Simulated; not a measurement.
**H_i (antibonding, by N) in GaN (F-43m), charge +1**

Wanted: the geometry of H_i (antibonding, by N) at charge +1 in GaN (F-43m), and the states that it brings. We take a cell of 54 host atoms with 1 H put in.

Main program and level: unnamed code; plane-wave PAW DFT, r2SCAN and HSE06; relaxation and single points of a defect supercell at fixed charge in a uniform background.

**1. The starting structure**

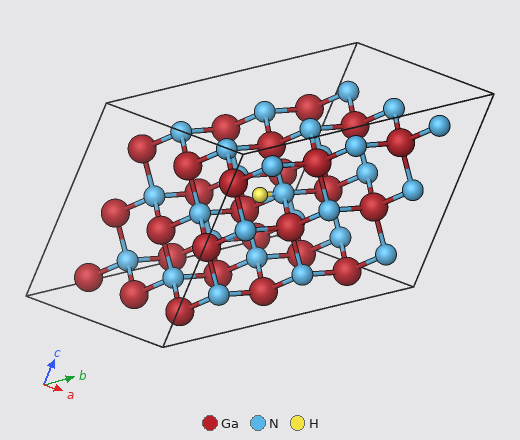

The starting structure, seen slightly off an axis (gallium red, nitrogen blue, hydrogen yellow).

The cell holds 55 atoms: 27 Ga, 27 N and 1 H. Cell: a = 9.542 Å, b = 9.542 Å, c = 9.542 Å, α = 60.0°, β = 60.0°, γ = 60.0°. It derives from GaN (space group F-43m). Nearest the centre at fractional (0.461, 0.284, 0.461): H55 at 0.00 Å, N28 at 1.03 Å, Ga29 at 1.88 Å, Ga45 at 1.88 Å, Ga27 at 1.88 Å, N22 at 2.41 Å, N24 at 2.41 Å, N40 at 2.41 Å. The cell carries charge +1.

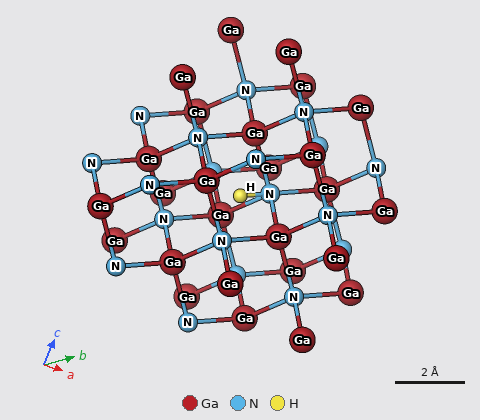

The atoms within 5 Å of the centre.

As a file:

```xyz
55
Lattice="0.0000 6.7473 6.7473 6.7473 0.0000 6.7473 6.7473 6.7473 0.0000" Properties=species:S:1:pos:R:3 pbc="T T T"
Ga    0.0000    0.0000    0.0000
N     1.1245    1.1245    1.1245
Ga    2.2491    2.2491    0.0000
N     3.3736    3.3736    1.1245
Ga    4.4982    4.4982    0.0000
N     5.6227    5.6227    1.1245
Ga    2.2491    0.0000    2.2491
N     3.3736    1.1245    3.3736
Ga    4.4981    2.2491    2.2491
N     5.6228    3.3736    3.3736
Ga    6.7473    4.4982    2.2491
N     7.8719    5.6227    3.3736
Ga    4.4982    0.0000    4.4982
N     5.6227    1.1245    5.6227
Ga    6.7473    2.2491    4.4982
N     7.8719    3.3736    5.6227
Ga    8.9964    4.4982    4.4982
N    10.1209    5.6227    5.6227
Ga    0.0000    2.2491    2.2491
N     1.1245    3.3736    3.3736
Ga    2.2491    4.4981    2.2491
N     3.3736    5.6228    3.3736
Ga    4.4982    6.7473    2.2491
N     5.6227    7.8719    3.3736
Ga    2.2491    2.2491    4.4981
N     3.3736    3.3736    5.6228
Ga    4.4981    4.4981    4.4981
N     5.6228    5.6228    5.6228
Ga    6.7473    6.7473    4.4981
N     7.8719    7.8719    5.6228
Ga    4.4982    2.2491    6.7473
N     5.6227    3.3736    7.8719
Ga    6.7473    4.4981    6.7473
N     7.8719    5.6228    7.8719
Ga    8.9964    6.7473    6.7473
N    10.1209    7.8719    7.8719
Ga    0.0000    4.4982    4.4982
N     1.1245    5.6227    5.6227
Ga    2.2491    6.7473    4.4982
N     3.3736    7.8719    5.6227
Ga    4.4982    8.9964    4.4982
N     5.6227   10.1209    5.6227
Ga    2.2491    4.4982    6.7473
N     3.3736    5.6227    7.8719
Ga    4.4981    6.7473    6.7473
N     5.6228    7.8719    7.8719
Ga    6.7473    8.9964    6.7473
N     7.8719   10.1209    7.8719
Ga    4.4982    4.4982    8.9964
N     5.6227    5.6227   10.1209
Ga    6.7473    6.7473    8.9964
N     7.8719    7.8719   10.1209
Ga    8.9964    8.9964    8.9964
N    10.1209   10.1209   10.1209
H     5.0281    6.2175    5.0281
```

Known beforehand: the electronic dielectric constant, 6.00, and the static one, 10.56, computed on the host (DFPT, PBEsol).

The cell's shortest repeat is 9.5 Å.

**2. Geometry, r2SCAN**

Random displacements of about 0.05 Å break the site symmetry at the start, so that the relaxation can reach a distorted minimum if there is one. Forces are taken on a 2×2×2 shifted mesh. The cell holds 1 electron fewer than the neutral one, with a uniform background that keeps it neutral on the whole.

qp1.relax/input.yaml

```yaml
crystal:
  lattice:
    - [0.0, 2.24909695, 2.24909695]
    - [2.24909695, 0.0, 2.24909695]
    - [2.24909695, 2.24909695, 0.0]
  atoms:
    - { symbol: Ga, position: [0.0, 0.0, 0.0] }
    - { symbol: "N", position: [0.25, 0.25, 0.25] }
  supercell: [3, 3, 3]
  defects:
    - { interstitial: { symbol: H, position: [0.460735, 0.284462, 0.460735] } }
total_charge: 1
basis:
  ecutwfc: 500
  xc_grid: 2
hamiltonian:
  xc: r2scan
  pseudopotentials: { kind: paw, paw: { folder: soft_1 } }
kpoints:
  mp_grid: { grid: [2, 2, 2], shift: [0.5, 0.5, 0.5] }
scf:
  occupations: { method: fixed }
  max_iter: 80
output:
  forces: true
  charged_corrections:
    epsilon: 6.0
    static_epsilon: 10.56
    defect_position: [0.460735, 0.284462, 0.460735]
relax:
  f_tol: 0.02
  max_steps: 60
  random_displacement: { amplitude: 0.05, seed: 88 }
checkpoint:
  write: "../qp1.relax.run"
  compress: false
  write_wavefunctions: true
  write_every: 100000
```

The run is started by

```console
$ dft run input.yaml --threads 32 --pin off --max-ram 84787MiB --backend cuda --events-out ev --progress --plain --runs-dir out --max-vram 78GiB
```

Numbers of over 12 decimals in the logs are rounded to 6 here.

Output:

```text
[... repeated set-up lines and file paths are left out, and long positions are rounded to six places ...]
Engine: dft, aarch64-unknown-linux-gnu
Pseudopotentials: kind: paw
Pseudopotential: Ga, paw, valence charge 13, recommended cutoff 500 eV (meta_gga), soft_1/Ga.paw
Pseudopotential: N, paw, valence charge 5, recommended cutoff 500 eV (meta_gga), soft_1/N.paw
Pseudopotential: H, paw, valence charge 1, recommended cutoff 500 eV (meta_gga), soft_1/H.paw
Functional definition: r2SCAN
  parameter k0 = 0.174
  parameter k1 = 0.065
  parameter a1 = 4.9479
  exchange = r2scan_x(k0 = k0, k1 = k1, a1 = a1)
  correlation = r2scan_c
[...]
Crystal: 55 atoms, lattice volume = 614.353 Å³
Basis set: ecut = 500 eV, 15593 PW (Γ), exchange–correlation on 144×144×144 points (8 copies of the dense FFT grid, shifted against one another)
Bands: 298, of which v1, the nominal top of the filled ones, is band 243 counted from 1 (242 counted from 0)
Symmetry: 1 space group operations
k-points: 4 of 8 (time reversal used)
Non-local potential: Ga, projectors of the file, l = 0: 2, l = 1: 2, l = 2: 3, l = 3: 1
Non-local potential: N, projectors of the file, l = 0: 2, l = 1: 2, l = 2: 1
Non-local potential: H, projectors of the file, l = 0: 2, l = 1: 1
PAW form: soft (Blöchl's): semilocal exchange-correlation on the pseudo side does not see the compensation charge
PAW frozen core: Ga, regenerated for the run's functional (the file was generated under x = pbe(κ = 0.804, μ = 0.219515), c = pbe(β = 0.066725))
PAW frozen core: N, regenerated for the run's functional (the file was generated under x = pbe(κ = 0.804, μ = 0.219515), c = pbe(β = 0.066725))
PAW one-centre angular grid: Ga, 590 points (default); XC on 160 Gauss nodes
PAW one-centre angular grid: N, 302 points (default); XC on 160 Gauss nodes
PAW one-centre angular grid: H, 302 points (default); XC on 160 Gauss nodes
Initial density: superposition of atomic densities (chi_scale 0.1, normalization cell, long waves kept (reshape's long-wave potential 0.03 eV rms))
Initial wavefunctions: pseudopotential atomic-orbital guess
[...]
Functional: x = r2scan, c = r2scan; τ floored in thin density (d = 2e-4 eV/Å³)
SCF iter   1: F=—  HF=-112800.717000 eV  |Δ(HF+E_count)|=         —  Δρ=1.23e-1  dr2=7.23e1  dr2_τ=7.80e0  Hψ=3110
preconditioner: auto → Resta (q_TF=auto, 2.624 Å⁻¹)  ε∞=4.3  [insulator: Δε(μ)=3.263 eV  Ē_g=18.054 eV  n_scr=168 (ndim 8)  ℏωp=33.0 eV  f_vac=0.000  ε∞_Penn≈4.3]
SCF iter   2: F=—  HF=-112784.471742 eV  |Δ(HF+E_count)|=    1.62e1  Δρ=5.38e-2  dr2=1.01e1  dr2_τ=1.03e0  Hψ=2293
[...]
SCF iter   9: F=-112785.049078 eV  HF=-112785.049080 eV  |Δ(HF+E_count)|=   7.61e-6  Δρ=2.30e-5  dr2=2.76e-6  dr2_τ=3.44e-7  Hψ=3833
SCF 1 converged in 9 iterations: F = -112785.049078 eV  dr2 = 2.76e-6
  greatest PAW one-centre occupation: 0.995 electrons in one spin orbital (limit 2), on the Ga atom at site 26 (counted from 0), in its partial waves of l = 2
relax step   1: F+E_penalty+E_count = -112785.04907799 eV  Δ(F+E_penalty+E_count) = +0.000e0 eV  max|allowed force component| = 4.007e0 eV/Å  Δτ_max = 0.0000 Å  (9 SCF iters, dr2 threshold 1.00e-5 eV, accepted)
[... the SCF cycles and remarks between the steps are left out from here to the last step ...]
relax step   2: F+E_penalty+E_count = -112787.14731465 eV  Δ(F+E_penalty+E_count) = -2.098e0 eV  max|allowed force component| = 1.354e0 eV/Å  Δτ_max = 0.1502 Å  (6 SCF iters, dr2 threshold 1.00e-4 eV, accepted)
relax step   3: F+E_penalty+E_count = -112787.66354680 eV  Δ(F+E_penalty+E_count) = -5.162e-1 eV  max|allowed force component| = 2.408e-1 eV/Å  Δτ_max = 0.0778 Å  (6 SCF iters, dr2 threshold 1.00e-4 eV, accepted)
relax step   4: F+E_penalty+E_count = -112787.69028802 eV  Δ(F+E_penalty+E_count) = -2.674e-2 eV  max|allowed force component| = 1.246e-1 eV/Å  Δτ_max = 0.0276 Å  (6 SCF iters, dr2 threshold 3.62e-6 eV, accepted)
relax step   5: F+E_penalty+E_count = -112787.69809899 eV  Δ(F+E_penalty+E_count) = -7.811e-3 eV  max|allowed force component| = 3.765e-2 eV/Å  Δτ_max = 0.0552 Å  (6 SCF iters, dr2 threshold 9.70e-7 eV, accepted)
[...]
SCF iter   1: F=—  HF=-112787.696207 eV  |Δ(HF+E_count)|=         —  Δρ=4.20e-4  dr2=5.62e-4  dr2_τ=1.45e-3  Hψ=2928
[...]
SCF iter   6: F=-112787.698427 eV  HF=-112787.698427 eV  |Δ(HF+E_count)|=   1.79e-9  Δρ=1.59e-6  dr2=1.58e-8  dr2_τ=9.93e-10  Hψ=4034
SCF 6 converged in 6 iterations: F = -112787.698427 eV  dr2 = 1.58e-8
relax step   6: F+E_penalty+E_count = -112787.69842699 eV  Δ(F+E_penalty+E_count) = -3.280e-4 eV  max|allowed force component| = 1.929e-2 eV/Å  Δτ_max = 0.0081 Å  (6 SCF iters, accepted)
[...]
NSCF: frozen V_eff on 4 k-points
the band table was solved once a step of the walk had ended and its energy, with any forces and stress, was formed, with the checks that follow a solve (5238 applications of the Hamiltonian). They found nothing against the state; [...]
[...]
iter 1 solved again at ethr=3.36e-12 eV; its pass at ethr=3.10e-3 eV (dr2=1.63e-8 eV) is discarded
SCF iter   1: F=—  HF=-112787.698427 eV  |Δ(HF+E_count)|=         —  Δρ=1.59e-6  dr2=1.58e-8  dr2_τ=9.94e-10  Hψ=4284
[...]
SCF iter   2: F=-112787.698427 eV  HF=-112787.698427 eV  |Δ(HF+E_count)|=  5.38e-10  Δρ=7.29e-7  dr2=3.48e-9  dr2_τ=3.12e-10  Hψ=3153
SCF 7 converged in 2 iterations: F = -112787.698427 eV  dr2 = 3.48e-9
[...]
NSCF: frozen V_eff on 4 k-points
the band table was solved once a step of the walk had ended and its energy, with any forces and stress, was formed, with the checks that follow a solve (3913 applications of the Hamiltonian). They found nothing against the state; [...]
SCF converged after 2 iterations
Free energy (F): -112787.698427 eV
Harris-Foulkes:  -112787.698427 eV  (|F-HF|=1.82e-9)
Internal energy: -112787.698427 eV  (E = F + TS)
E sigma→0 (E₀):  -112787.698427 eV
Fermi energy:    9.390308 eV
--- Per-component energies (eV) ---
  E_band       = -404.973679
  E_kinetic    = 6498.234866
  E_local      = -38146.593679  (includes V_loc(G=0)·N_el)
  E_nonlocal   = -1432.777509
  E_hartree    = 24229.327073
  E_xc         = -3128.654265
  E_vxc        = -3781.362072  (∫ρ·V_xc dr)
  E_paw        = -57818.219946  (= ΣΔE_a)
  E_vpaw       = -12207.273392  (= ΣTr[D̂ρ^β])
  E_aug_tail   = 0.000394  (compensation charges beyond the density's cutoff)
  E_vtau       = 206.144093  (kinetic-family band-sum trace: ∫τ·v_τ [+ j·A + Jᵃ·Aᵃ] dr)
  E_ewald      = -42970.584345
  E_core_change = -18.431014  (= ΣΔE_core)
  E_smearing   = -0.000000  (= −TS)
  E_closure    = -0.000000  (closes the sum)
  E_deformation_potential = 18.137281  (in the stress; not in F)
  Σ components = -112787.698427   (vs F -112787.698427, Δ=0.00e0)
--- Forces (eV/Å), atoms counted from 1 ---
  atom   1  Ga     0.00003403    -0.00047636     0.00014577
  atom   2  N      0.00004146     0.00018001     0.00009441
  [... 4 atoms left out ...]
  [... 49 more lines of this table ...]
  max |Σ_I F_I| component: 6.70e-3 eV/Å
--- Charged-cell corrections in eV (Makov–Payne, q = +1.000 e, ε = 10.560) ---
  F (periodic)     = -112787.698427  (uncorrected; the corrections below are reported, never added to it)
  E_corr1          = +0.231646  (monopole, q²α_M/2εL)
  F Makov-Payne    = -112787.466781  (F + E_corr1; no measured alignment; for a localised charge, not one spread in a band: unchecked)
  no potential alignment in this run, which stands beside a crystal: run the host's input off dft write-host-input, and read the two finished runs by dft place-levels (neither reads a slab, a wire or a sheet, whose cell leaves a vacuum)
--- Band table (eV) ---
  k-point 0: bands = ["-8.0919", "-7.1554", "-6.7557", "-6.6133", "-6.5952", "-6.5184", "-6.5024", "-6.4805", "-6.4383", "-6.4344", [... rest cut ...]
  k-point 1: bands = ["-8.0825", "-7.0106", "-6.8652", "-6.7322", "-6.6497", "-6.6033", "-6.4852", "-6.4472", "-6.4146", "-6.3700", [... rest cut ...]
--- Relaxed structure (6 steps of the walk, 6 accepted, 0 SCFs on fresh bases) ---
  F+E_penalty+E_count = -112787.69842699 eV   max|allowed force component| = 1.929e-2 eV/Å
  atoms:
    - { symbol: Ga, position: [-0.001008, 0.000479, -0.000653] }
    - { symbol: N, position: [0.083174, 0.082351, 0.083524] }
    [... 4 atoms left out ...]
  [... 49 more lines of this table ...]
```

Run time: 9 s. Hardware: 1 × NVIDIA GB200 with 32 threads of Arm Neoverse V2, shared host; peak memory 2.3 GiB; 33 s of CPU time.

Relaxation path:

```csv
step,energy less that of the first step (eV),largest force component (eV/Å)
1,0.0000,4.0070
2,-2.0982,1.3536
3,-2.6145,0.2408
4,-2.6412,0.1246
5,-2.6490,0.0377
6,-2.6493,0.0193
```

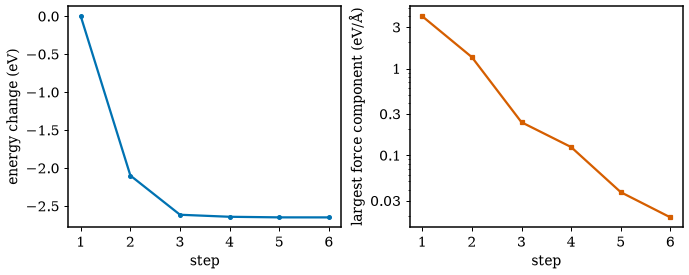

Energy and largest force along the relaxation.

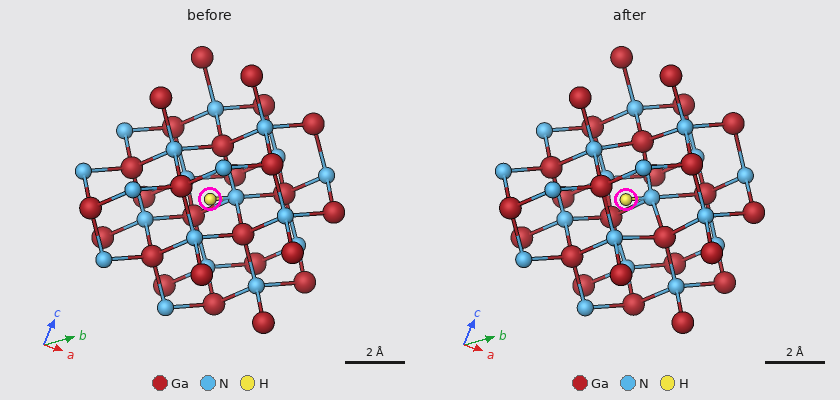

Before and after: the atoms that start within 5 Å of the centre. H55, which moves most, is ringed if it is among them.

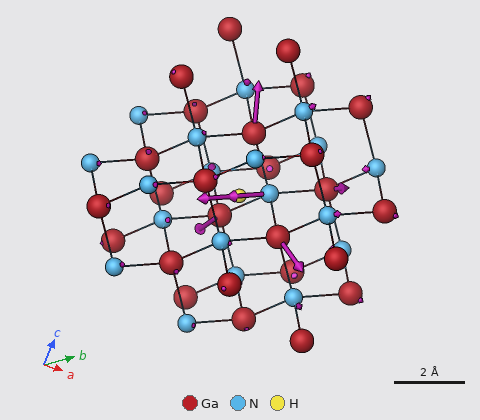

Displacements in the relaxation from the typed sites near the centre, exaggerated, the mean shift taken out; the longest in the cell stands for 0.15 Å.

The atoms that moved most (Å, from the sites as typed, ahead of the random displacement, the mean shift of all atoms taken out):

```csv
atom,dx,dy,dz,length
H55,-0.088,0.087,-0.088,0.151
Ga27,-0.057,-0.126,-0.057,0.150
Ga45,-0.057,0.057,0.126,0.150
Ga29,0.126,0.057,-0.057,0.149
N28,-0.086,0.086,-0.086,0.149
Ga33,0.034,-0.034,0.034,0.059
N34,-0.018,0.012,-0.018,0.029
N16,-0.018,0.018,-0.012,0.029
```

The largest force component ends at 0.0193 eV/Å, within the tolerance of 0.02 eV/Å. The energy fell by 2.65 eV, counted from the randomly displaced start.

Neighbours of H55 at the end:

```csv
atom,distance (Å)
N28,1.032
Ga27,2.057
Ga45,2.058
Ga29,2.058
N22,2.315
N40,2.316
N24,2.316
Ga39,2.765
Ga23,2.766
Ga41,2.766
```

(Continued in part 2 of 2.)

[Logs are printed without paths, hosts, clocks, repeated set-up lines and the standing remarks that a program may print on its own settings, such as how far it seeks lower states.]

[Hosts, paths, dates, database ids (printed as entryN), source tags and the programs' standing remarks are cut or masked in the printed files.]

[A defect's name tells the site on which it was built; relaxed atoms can leave that site.]

[For some hosts the program warned that the k-mesh of the response run may be too coarse for force constants and the static dielectric constant; such warnings are not shown here.]
